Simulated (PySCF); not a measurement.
# M06-2X/def2-TZVPPD run of NH3 (SMILES N)

Aim: the energy change on altering one bond length of NH3 at M06-2X/def2-TZVPPD, from 2 runs. Input form: a Python script.

Program for the calculation: PySCF 2.14.0.

3 further runs of the same task are left out: 3 set aside as unsound or not needed.

**What was measured.**

NIST CCCBDB quotes, for the gas: dipole moment 1.47 D.

The results are compared with them further down.

## (1) The structure to begin with

NH3 has 4 atoms, charge 0, and is taken as a singlet. As SMILES, `N`. Geometry: relaxed at PBE0-D4/def2-TZVP.

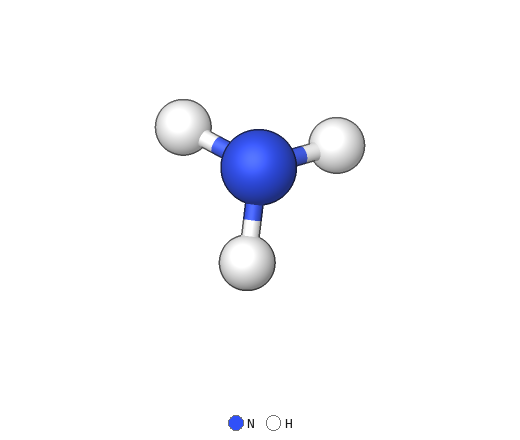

Viewed from a chosen angle; nitrogen blue, hydrogen white.

## (2) A single-point energy at M06-2X/def2-TZVPPD

The input, job.py:

```python
from pyscf import gto, dft

mol = gto.Mole()
mol.atom = '''
N     -0.132111     0.471430     0.209627
H      0.926854    -0.570357     1.415745
H     -1.677094    -0.570584    -0.224707
H      0.882351     0.669492    -1.400665
'''
mol.spin = 0
mol.basis = 'def2-tzvppd'
mol.max_memory = 1860
mol.unit = 'bohr'
mol.verbose = 3
mol.build()

mf = dft.RKS(mol, xc='m06-2x')
mf.grids.level = 5
mf.conv_tol = 1e-10
mf.kernel()
if not mf.converged:
    mf = mf.newton().run(mf.mo_coeff, mf.mo_occ)

e_tot = mf.e_tot
print(f'total energy: {e_tot:.8f} hartree')
```

On the command line:

```sh
$ OMP_NUM_THREADS=1 python job.py
```

The program printed:

```text
converged SCF energy = -56.5531691349857
total energy: -56.55316913 hartree
```

Run time: 10 s. Hardware: 1 thread of Arm Neoverse V2, shared host; peak memory 0.48 GiB.

## (3) The distorted shape

The input, input.py:

```python
from pyscf import gto, dft

system = gto.M(
    atom='''
N     -0.639387     0.372389     1.014845
H      0.419578    -0.669398     2.220963
H     -2.184370    -0.669624     0.580511
H      0.882351     0.669492    -1.400665
''',
    max_memory=1860,
    basis='def2-tzvppd',
    charge=0,
    unit='bohr',
    verbose=4,
)

ks = dft.RKS(system)
ks.xc = 'm06-2x'
ks.conv_tol = 1e-10
ks.grids.level = 5
ks.kernel()
if not ks.converged:
    ks = ks.newton().run(ks.mo_coeff, ks.mo_occ)

etot = ks.e_tot
print('Final energy', etot)
```

On the command line:

```sh
$ OMP_NUM_THREADS=1 python input.py
```

The program printed:

```text
PySCF version 2.14.0

[INPUT] num. atoms = 4
[INPUT] num. electrons = 10
[INPUT] charge = 0
[INPUT] spin (= nelec alpha-beta = 2S) = 0
[INPUT] symmetry False subgroup None
[INPUT] Mole.unit = bohr
[INPUT] Symbol           X                Y                Z      unit          X                Y                Z       unit  Magmom
[INPUT]  1 N     -0.338349029359   0.197059772397   0.537032846616 AA   -0.639387000000   0.372389000000   1.014845000000 Bohr   0.0
[INPUT]  2 H      0.222031115803  -0.354230166635   1.175283005897 AA    0.419578000000  -0.669398000000   2.220963000000 Bohr   0.0
[INPUT]  3 H     -1.155918824217  -0.354349760685   0.307193191888 AA   -2.184370000000  -0.669624000000   0.580511000000 Bohr   0.0
[INPUT]  4 H      0.466920041232   0.354279909293  -0.741199998133 AA    0.882351000000   0.669492000000  -1.400665000000 Bohr   0.0

nuclear repulsion = 10.5944769952908
number of shells = 34
number of NR pGTOs = 109
number of NR cGTOs = 88
basis = def2-tzvppd
ecp = {}

******** <class 'pyscf.dft.rks.RKS'> ********
method = RKS
initial guess = minao
damping factor = 0
level_shift factor = 0
DIIS = <class 'pyscf.scf.diis.CDIIS'>
diis_start_cycle = 1
diis_space = 8
diis_damp = 0
SCF conv_tol = 1e-10
SCF conv_tol_grad = None
SCF max_cycles = 50
direct_scf = True
direct_scf_tol = 1e-13
XC library pyscf.dft.libxc version 7.0.0
    S. Lehtola, C. Steigemann, M. J.T. Oliveira, and M. A.L. Marques.,  SoftwareX 7, 1–5 (2018)
XC functionals = m06-2x
    Y. Zhao and D. G. Truhlar.,  Theor. Chem. Acc. 120, 215 (2008)
    Y. Zhao and D. G. Truhlar.,  Theor. Chem. Acc. 120, 215 (2008)
radial grids:
    Treutler-Ahlrichs [JCP 102, 346 (1995); DOI:10.1063/1.469408] (M4) radial grids

becke partition: Becke, JCP 88, 2547 (1988); DOI:10.1063/1.454033
pruning grids: <function nwchem_prune>
grids dens level: 5
symmetrized grids: False
atomic radii adjust function: <function treutler_atomic_radii_adjust>
small_rho_cutoff = 0
Set gradient conv threshold to 1e-05
Initial guess from minao.
tot grids = 112736
init E= -56.1907127506993
  HOMO = -0.309715642434256  LUMO = -0.0555046117113136  gap/eV = 6.91743
cycle= 1 E= -56.4402856529942  delta_E= -0.25  |g|= 0.293  |ddm|= 1.04
  HOMO = -0.263650504091352  LUMO = -0.00581105196587117  gap/eV = 7.01617
cycle= 2 E= -56.4296696606606  delta_E= 0.0106  |g|= 0.395  |ddm|= 0.387
  HOMO = -0.336431147776096  LUMO = -0.0195107303709108  gap/eV = 8.62384
cycle= 3 E= -56.4658388032287  delta_E= -0.0362  |g|= 0.024  |ddm|= 0.191
  HOMO = -0.336160281372109  LUMO = -0.0134090735254588  gap/eV = 8.78251
cycle= 4 E= -56.4659640732928  delta_E= -0.000125  |g|= 0.00531  |ddm|= 0.0195
  HOMO = -0.336906633177421  LUMO = -0.0131171818388225  gap/eV = 8.81076
cycle= 5 E= -56.4659729302655  delta_E= -8.86e-06  |g|= 0.000733  |ddm|= 0.00541
  HOMO = -0.3368250237301  LUMO = -0.0130427277273597  gap/eV = 8.81057
cycle= 6 E= -56.4659732068053  delta_E= -2.77e-07  |g|= 0.000154  |ddm|= 0.00101
  HOMO = -0.336836842105797  LUMO = -0.0130581005682089  gap/eV = 8.81047
cycle= 7 E= -56.4659732205991  delta_E= -1.38e-08  |g|= 4.42e-05  |ddm|= 0.000254
  HOMO = -0.336841687543973  LUMO = -0.0130542166076921  gap/eV = 8.81071
cycle= 8 E= -56.4659732215174  delta_E= -9.18e-10  |g|= 9.34e-06  |ddm|= 6.17e-05
  HOMO = -0.336841160046525  LUMO = -0.0130547240659098  gap/eV = 8.81068
cycle= 9 E= -56.4659732215597  delta_E= -4.22e-11  |g|= 9.85e-07  |ddm|= 1.37e-05
  HOMO = -0.336840998239204  LUMO = -0.0130545062653553  gap/eV = 8.81068
Extra cycle  E= -56.4659732215611  delta_E= -1.45e-12  |g|= 3.96e-07  |ddm|= 1.82e-06
converged SCF energy = -56.4659732215611
Final energy -56.465973221561114
```

It took 11 s on 1 thread of Arm Neoverse V2, shared host; peak memory 0.48 GiB.

## (4) Results

Level: M06-2X/def2-TZVPPD.

| quantity | value |
| --- | --- |
| first shape: total energy | -56.55317 Eh |
| first shape: dipole moment | 1.53 D |
| first shape: HOMO energy | -9.27 eV |
| first shape: LUMO energy | 0.61 eV |
| first shape: HOMO–LUMO gap | 9.88 eV |
| distorted shape: total energy | -56.46597 Eh |
| distorted shape: dipole moment | 1.45 D |
| distorted shape: HOMO energy | -9.17 eV |
| distorted shape: LUMO energy | -0.36 eV |
| distorted shape: HOMO–LUMO gap | 8.81 eV |
| energy change with the N1–H4 bond stretched from 1.013 to 1.519 Å | 2.373 eV |

What this shows: With the N1–H4 bond stretched from 1.013 to 1.519 Å the energy rises by 2.37 eV (55 kcal/mol). The first shape isn't relaxed at this level, so the change isn't measured from a minimum. The measured dipole moment is 1.47 D (NIST CCCBDB); the computed value is 0.06 D (4 %) too high.
